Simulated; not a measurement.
# LiF (Griceite, Fm-3m) under uniaxial strain along [110], part 2 of 3

Aim: how do the optical modes of LiF (Griceite, Fm-3m) shift and split under this strain?

DFT PBE, scalar-relativistic, plane waves, PAW; PAW set soft_1.

So far. Step 3 (Tight relaxation): The forces vanish by symmetry and the pressure is 0.003 GPa, within the tolerances set. The cell now holds 8.41 Å³/atom.

## (4) Zone-centre response at rest

The modes at rest are the reference of the series, and the response to a field gives the dielectric tensor and the Born charges.

The input, input.yaml:

```yaml
crystal:
  lattice:
    - [0.0, 2.0336087492, 2.0336087492]
    - [2.0336087492, 0.0, 2.0336087492]
    - [2.0336087492, 2.0336087492, 0.0]
  atoms:
    - { symbol: Li, position: [0.0, 0.0, 0.0] }
    - { symbol: F, position: [0.5, 0.5, 0.5] }
kpoints:
  mp_grid: { grid: [12, 12, 12] }
hamiltonian:
  xc: pbe
  pseudopotentials: { kind: paw, paw: { folder: soft_1 } }
scf:
  occupations: { method: fixed }
output:
  eigenvalues: true
phonons:
  method: dfpt
  dielectric: true
  rigid_motions: translations
```

The run is started by

```sh
> dft run input.yaml --threads 4 --pin off --max-ram 10240MiB --backend cpu --events-out ev --progress --plain --runs-dir out
```

Numbers of over 12 decimals in the logs are rounded to 6 here.

Output:

```text
[...]
Crystal: 2 atoms, lattice volume = 16.820 Å³
Basis set: ecut = 420 eV, 331 PW (Γ), exchange–correlation on 40×40×40 points (8 copies of the dense FFT grid, shifted against one another)
Bands: 9, of which v1, the nominal top of the filled ones, is band 5 counted from 1 (4 counted from 0)
Symmetry: 48 space group operations
k-points: 163 of 1728 (irreducible under 8 space group operations, time reversal used)
[...]
SCF iter   1: F=—  HF=-1016.033862 eV  |F-HF|=—  |Δ(HF+E_count)|=         —  Δρ=5.87e-2  dr2=3.07e-1  ethr=3.10e-3  ⟨swp⟩=4.0  Hψ=8141  notcnv=0  defer=296
[...]
SCF iter   8: F=-1016.176277 eV  HF=-1016.176277 eV  |F-HF|=1.14e-13  |Δ(HF+E_count)|=  6.61e-10  Δρ=2.53e-8  dr2=4.89e-14  ethr=1.00e-12  ⟨swp⟩=6.6  Hψ=7323  notcnv=0
SCF 1 converged in 8 iterations: F = -1016.176277 eV  dr2 = 4.89e-14
[...]
NSCF: frozen V_eff on 1 k-points
DFPT response loops at Γ: preconditioner auto → none (the input reference at scf.mixing.eps_inf says where Resta's filter doesn't serve); β = 0.50; Broyden in place of MSR1
SCF converged after 8 iterations
Free energy (F): -1016.176277 eV
[...]
Internal energy: -1016.176277 eV  (E = F + TS)
E sigma→0 (E₀):  -1016.176277 eV
Fermi energy:    0.733192 eV
[...]
--- Band table (eV; the first three rows and the last of 163) ---
[...]
--- Phonons (Γ-DFPT): 2 representative perturbations + reference, on 163 of 1728 k-points (Σ response iterations 7) ---
  k mesh reduced under 8 symmetry operations, with k and −k counted as one. Each operation leaves every solved perturbation unchanged. A smaller set is not considered because the run solves the response to a homogeneous field
  ASR residual: 2.662e-5 → 0.000e0 eV/Å²; symmetrization residual: 1.029e-7 eV/Å²
  ASR residual per site (eV/Å²): 2.09e-5 2.66e-5
  Γ frequencies (cm⁻¹): 0.00 0.00 0.00 265.78 265.78 265.78
  ε∞ (high-frequency dielectric tensor):
        2.048364     0.000000    -0.000000
        0.000000     2.048364    -0.000000
        0.000000     0.000000     2.048364
  ε⁰ (static dielectric tensor: ions relaxed, cell fixed):
       11.096006     0.000000    -0.000000
        0.000000    11.096006     0.000000
       -0.000000     0.000000    11.096006
  ε⁰ − ε∞ (ionic part):
        9.047642     0.000000    -0.000000
        0.000000     9.047642     0.000000
       -0.000000     0.000000     9.047642
  softest optical mode at Γ: 265.78 cm⁻¹; the repairs (sum rule, projections) moved no ω² at Γ by more than (0.92 cm⁻¹)²
  Born effective charges Z* (e; rows j = field, columns β = displacement):
    site 0:
         1.05380    0.00000   -0.00000
        -0.00000    1.05380    0.00000
         0.00000    0.00000    1.05380
    site 1:
        -1.05380   -0.00000    0.00000
         0.00000   -1.05380   -0.00000
         0.00000   -0.00000   -1.05380
  Z* charge neutrality: 1.804e-5 e pre-enforcement
  k-mesh period / interband length: 34.5 Å / 0.76 Å = 45.19 at k = (0.0000, 0.0000, -0.5000), direct gap 10.861 eV — 14 or more, which is no proof of convergence
  optical modes at Γ without the LO–TO term, one row a degenerate level:
      ω (cm⁻¹)  modes    IR ((D/Å)²/amu)
        265.78      3            15.1206
  optical modes at Γ + LO–TO along q̂ = [1.0000, 0.0000, 0.0000]:
      ω (cm⁻¹)  modes    IR ((D/Å)²/amu)
        265.78      2            10.0804
        618.59      1             5.0402
  optical modes at Γ + LO–TO along q̂ = [0.0000, 1.0000, 0.0000]:
      ω (cm⁻¹)  modes    IR ((D/Å)²/amu)
        265.78      2            10.0804
        618.59      1             5.0402
  optical modes at Γ + LO–TO along q̂ = [0.0000, 0.0000, 1.0000]:
      ω (cm⁻¹)  modes    IR ((D/Å)²/amu)
        265.78      2            10.0804
        618.59      1             5.0402
```

It took 4.4 s on 4 threads of Intel Xeon at 2.70GHz, shared host; peak memory 0.39 GiB.

The column dr2 measures how far the density is from self-consistency, as an energy; F and HF (Harris–Foulkes) agree once it is small.

Numbers from this step:

```
sum-rule residual before enforcement                    : 2.66e-5 eV/Å²
miss of the charge sum rule                             : 1.80e-5 e
point group                                             : m-3m
highest optical mode at the zone centre (no LO-TO term) : 265.8 cm⁻¹
lowest optical zone-centre mode                         : 265.8 cm⁻¹
mean high-frequency dielectric constant                 : 2.048
largest Born charge (third of the trace)                : 1.054 e
mean static dielectric constant                         : 11.10
top of the zone-centre spectrum with the field          : 618.6 cm⁻¹
```

Without the LO-TO term. Patterns of degenerate modes are one choice out of their space. The modes at Γ (shares of kinetic energy by element, %):

```csv
mode,frequency (cm⁻¹),symmetry,Li %,F %
1,0.0,acoustic,27,73
2,0.0,acoustic,27,73
3,0.0,acoustic,27,73
4,265.8,T1u,73,27
5,265.8,T1u,73,27
6,265.8,T1u,73,27
```

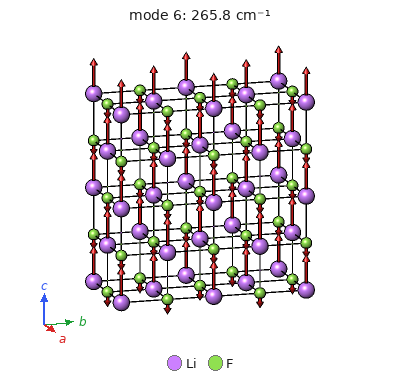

Displacement patterns of mode 6 at Γ; arrows are exaggerated. 1×2×2 conventional cells are drawn. Some periodic images of atoms are drawn too.

Optical modes at the zone centre, without and with the macroscopic field of the longitudinal modes; each column is sorted by frequency, so a row need not hold one and the same mode. Modes with and without the field, by row:

```csv
rank among optical modes,no field (cm⁻¹),"q along (1, 0, 0) (cm⁻¹)"
1,265.8,265.8
2,265.8,265.8
3,265.8,618.6
```

Born charge (rows field, columns displacement) (e), principal values of the symmetric part by kind of site:

```csv
atom,atoms with these values,low,middle,high,mean
Li1,1,1.05,1.05,1.05,1.05
F2,1,-1.05,-1.05,-1.05,-1.05
```

In full for Li1:

```
1.05 0.00 0.00
0.00 1.05 0.00
0.00 0.00 1.05
```

High-frequency dielectric tensor:

```
2.05 0.00 0.00
0.00 2.05 0.00
0.00 0.00 2.05
```

Static dielectric tensor (ions relaxed, fixed cell):

```
11.10  0.00  0.00
 0.00 11.10  0.00
 0.00  0.00 11.10
```

Transverse modes. Infrared lines, with heights relative to the strongest:

```csv
position (cm⁻¹),label,relative intensity
266,T1u,100
```

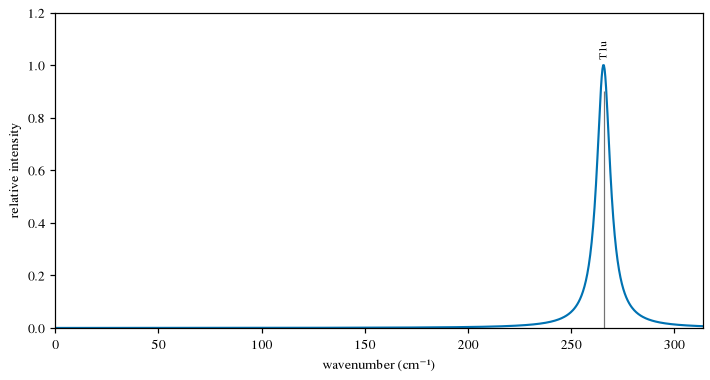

The infrared spectrum, broadened with Lorentzians of width 8 cm⁻¹; bars mark the lines.

Before it was imposed, the acoustic sum rule was missed by 2.7e-5 eV/Å² and the charge sum rule by 1.8e-5 e. Small misses are needed for a sound result but don't prove that mesh and cutoff are converged. The lowest optical mode is real, 266 cm⁻¹.

## (5) Relaxation of a member: uniaxial strain of +4 % along [110]

The cell takes a uniaxial strain of +4 % along [110]. The strained length and the angles are held, while the rest of the cell and the atoms relax.

input.yaml, the sections that differ from step 4:

```yaml
crystal:
  lattice:
    - [0.0393303786, 2.0756227205, 2.0073661948]
    - [2.0756227205, 0.0393303786, 2.0073661948]
    - [2.1149530992, 2.1149530992, 1.0e-10]
  atoms:
    - { symbol: Li, position: [0.0, 0.0, 0.0] }
    - { symbol: F, position: [0.5, 0.5, 0.5] }
  conventional_axes: [[0, 0, 1], [1, -1, 0], [1, 1, -1]]
output:
  forces: true
  stress: true
  eigenvalues: true
relax:
  adjacent_minimum: "off"
  f_tol: 0.001
  max_steps: 60
  cell: { stress_tol: 0.01, fix: [a, angles] }
# kpoints, hamiltonian, scf: as in step 4
# phonons: removed
```

Output:

```text
[...]
Crystal: 2 atoms, lattice volume = 17.290 Å³
Basis set: ecut = 420 eV, 335 PW (Γ), exchange–correlation on 40×40×40 points (8 copies of the dense FFT grid, shifted against one another)
Bands: 9, of which v1, the nominal top of the filled ones, is band 5 counted from 1 (4 counted from 0)
Symmetry: 8 space group operations
[...]
k-points: 280 of 1728
[...]
--- Band table (eV; the first three rows and the last of 280) ---
[...]
--- Relaxed structure (5 steps of the walk, 5 accepted, 2 SCFs on fresh bases) ---
[...]
cell:  # Å, volume = 17.2284 Å³
    - [0.038621, 2.076332, 1.998805]
    - [2.076332, 0.038621, 1.998805]
    - [2.1149530992, 2.1149530992, 1.0267975602601584e-10]
  atoms:
    - { symbol: Li, position: [0, 0, 0] }
    - { symbol: F, position: [0.500000, 0.500000, 0.500000] }
[key lines of the parts left out:]
SCF converged after 5 iterations
Free energy (F): -1016.167435 eV
Fermi energy:    0.666770 eV
P = ⅓ Tr σ = -1.3449 GPa (-13.449 kbar)
```

The job ended after 8 s (4 threads; peak memory 0.39 GiB; 27 s of CPU time).

The steps of the relaxation:

```csv
step,energy less that of the first step (eV),largest force component (eV/Å),pressure (GPa),volume (Å³)
1,0.0000,0.0000,-1.60,17.29
2,-0.0001,0.0000,-1.53,17.27
3,-0.0002,0.0000,-1.33,17.23
4,-0.0002,0.0000,-1.34,17.23
5*,-0.0001,0.0000,-1.36,17.23
6,-0.0001,0.0000,-1.34,17.23
7*,-0.0001,0.0000,-1.34,17.23
```

Relaxation steps marked * repeat the geometry before them on a plane-wave basis chosen anew for their cell, so energy and pressure can jump there.

The run keeps the 8 symmetry operations that it works with, so distortions that break them were not tested.

```csv
"conventional cell, symmetrised",before,after,change
a (Å),2.880,2.882,+0.1 %
b (Å),2.991,2.991,+0.0 %
c (Å),4.015,3.998,-0.4 %
volume (Å³/atom),8.65,8.61,-0.4 %
```

The relaxed structure:

```
Li F
1.0
     0.03862    2.07633    1.99880
     2.07633    0.03862    1.99880
     2.11495    2.11495    0.00000
Li F
1 1
Direct
  0.00000 0.00000 0.00000
  0.50000 0.50000 0.50000
```

This step gave:

| Item | Value |
| --- | --- |
| pressure | -1.345 GPa |
| gap on the k-mesh | 8.514 eV |
| volume per atom | 8.614 Å³ |

The forces vanish by symmetry.

The cell shrank by 0.4 % in volume.

## (6) Modes of this member: uniaxial strain of +4 % along [110]

The zone-centre modes follow for uniaxial strain of +4 % along [110].

input.yaml, the sections that differ from step 5:

```yaml
crystal:
  lattice:
    - [0.0386206361, 2.076332463, 1.9988046988]
    - [2.076332463, 0.0386206361, 1.9988046988]
    - [2.1149530992, 2.1149530992, 1.0e-10]
  atoms:
    - { symbol: Li, position: [0.0, 0.0, 0.0] }
    - { symbol: F, position: [0.5, 0.5, 0.5] }
output:
  eigenvalues: true
phonons:
  method: dfpt
# kpoints, hamiltonian, scf: as in step 5
# relax: removed
```

Output:

```text
zone centre: on kpoints.mp_grid the ground state, and the responses unless they are solved on pairs of k-points, stand on 476 of the mesh's 1728 k-points, reduced under 4 symmetry operations, with k and −k counted as one. Each operation leaves every solved displacement unchanged or reverses it
[...]
Crystal: 2 atoms, lattice volume = 17.228 Å³
Basis set: ecut = 420 eV, 335 PW (Γ), exchange–correlation on 40×40×40 points (8 copies of the dense FFT grid, shifted against one another)
Bands: 9, of which v1, the nominal top of the filled ones, is band 5 counted from 1 (4 counted from 0)
Symmetry: 8 space group operations
k-points: 476 of 1728 (irreducible under 4 space group operations)
[...]
SCF iter   1: F=—  HF=-1016.019842 eV  |F-HF|=—  |Δ(HF+E_count)|=         —  Δρ=5.83e-2  dr2=3.12e-1  ethr=3.10e-3  ⟨swp⟩=4.0  Hψ=23701  notcnv=0  defer=862
[...]
SCF iter   8: F=-1016.167435 eV  HF=-1016.167435 eV  |F-HF|=2.27e-13  |Δ(HF+E_count)|=  7.69e-10  Δρ=2.24e-8  dr2=2.37e-14  ethr=1.00e-12  ⟨swp⟩=6.7  Hψ=21411  notcnv=0
SCF 1 converged in 8 iterations: F = -1016.167435 eV  dr2 = 2.37e-14
[...]
SCF converged after 8 iterations
Free energy (F): -1016.167435 eV
[...]
Internal energy: -1016.167435 eV  (E = F + TS)
E sigma→0 (E₀):  -1016.167435 eV
Fermi energy:    0.666770 eV
[...]
--- Band table (eV; the first three rows and the last of 476) ---
[...]
ASR residual: 5.336e-5 → 0.000e0 eV/Å²; symmetrization residual: 3.299e-7 eV/Å²
  ASR residual per site (eV/Å²): 5.34e-5 1.94e-5
  Γ frequencies (cm⁻¹): 0.00 0.00 0.00 200.97 207.93 319.67
  non-analytic LO–TO correction: not included (Born effective charges unavailable; polar crystals: no LO–TO splitting at Γ)
```

Elapsed: 9 s, on 4 threads; peak memory 0.5 GiB.

This step gave:

```
sum-rule residual before enforcement                    : 5.34e-5 eV/Å²
point group                                             : mmm
highest optical mode at the zone centre (no LO-TO term) : 319.7 cm⁻¹
lowest optical zone-centre mode                         : 201.0 cm⁻¹
```

Without the LO-TO term. Patterns of degenerate modes are one choice out of their space. The modes at Γ (shares of kinetic energy by element, %):

```csv
mode,frequency (cm⁻¹),symmetry,Li %,F %
1,0.0,acoustic,27,73
2,0.0,acoustic,27,73
3,0.0,acoustic,27,73
4,201.0,B2u,73,27
5,207.9,B3u,73,27
6,319.7,B1u,73,27
```

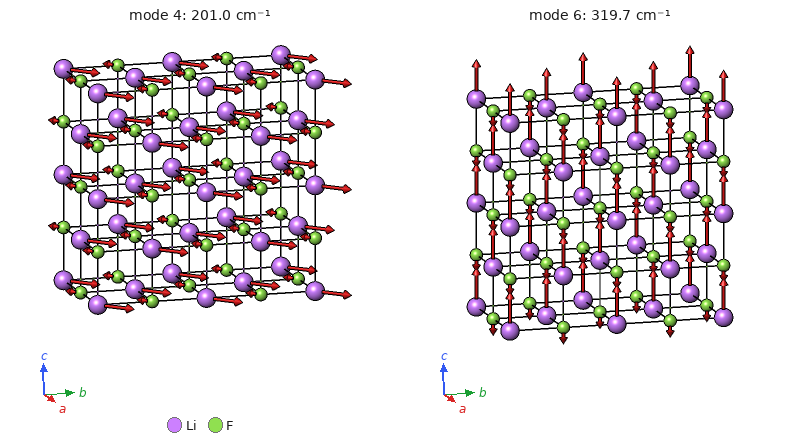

Displacement patterns of modes 4 and 6 at Γ; arrows are exaggerated. 1×2×2 conventional cells are drawn. Some periodic images of atoms are drawn too.

Without the LO-TO term the lowest optical mode is real, 201 cm⁻¹, and the highest lies at 319.7 cm⁻¹.

## (7) A member of the series: uniaxial strain of -4 % along [110]

The cell takes a uniaxial strain of -4 % along [110]. The strained length and the angles are held, while the rest of the cell and the atoms relax.

input.yaml, the sections that differ from step 6:

```yaml
crystal:
  lattice:
    - [-0.0406306561, 1.9928950553, 2.0603396726]
    - [1.9928950553, -0.0406306561, 2.0603396726]
    - [1.9522643992, 1.9522643992, 0.0]
  atoms:
    - { symbol: Li, position: [0.0, 0.0, 0.0] }
    - { symbol: F, position: [0.5, 0.5, 0.5] }
  conventional_axes: [[0, 0, 1], [1, -1, 0], [1, 1, -1]]
output:
  forces: true
  stress: true
  eigenvalues: true
relax:
  adjacent_minimum: "off"
  f_tol: 0.001
  max_steps: 60
  cell: { stress_tol: 0.01, fix: [a, angles] }
# kpoints, hamiltonian, scf: as in step 6
# phonons: removed
```

Output:

```text
[...]
Crystal: 2 atoms, lattice volume = 16.359 Å³
Basis set: ecut = 420 eV, 323 PW (Γ), exchange–correlation on 40×40×40 points (8 copies of the dense FFT grid, shifted against one another)
Bands: 9, of which v1, the nominal top of the filled ones, is band 5 counted from 1 (4 counted from 0)
Symmetry: 8 space group operations
[...]
k-points: 280 of 1728
[...]
P = ⅓ Tr σ = 1.8377 GPa (18.377 kbar)
--- Band table (eV; the first three rows and the last of 280) ---
[...]
--- Relaxed structure (5 steps of the walk, 5 accepted, 2 SCFs on fresh bases) ---
[...]
cell:  # Å, volume = 16.4343 Å³
    - [-0.040912, 1.993177, 2.069252]
    - [1.993177, -0.040912, 2.069252]
    - [1.952264, 1.952264, 0.0]
  atoms:
    - { symbol: Li, position: [0, 0, 0] }
    - { symbol: F, position: [0.5, 0.5, 0.500000] }
[key lines of the parts left out:]
SCF converged after 5 iterations
Free energy (F): -1016.165138 eV
Fermi energy:    1.018419 eV
```

Wall time 6.7 s (4 threads); peak memory 0.39 GiB.

(Continued in part 3 of 3.)

[Logs are printed without paths, hosts, clocks, repeated set-up lines and the standing remarks that a program may print on its own settings, such as how far it seeks lower states.]

[Hosts, paths, dates, database ids (printed as entryN), source tags and the programs' standing remarks are cut or masked in the printed files.]
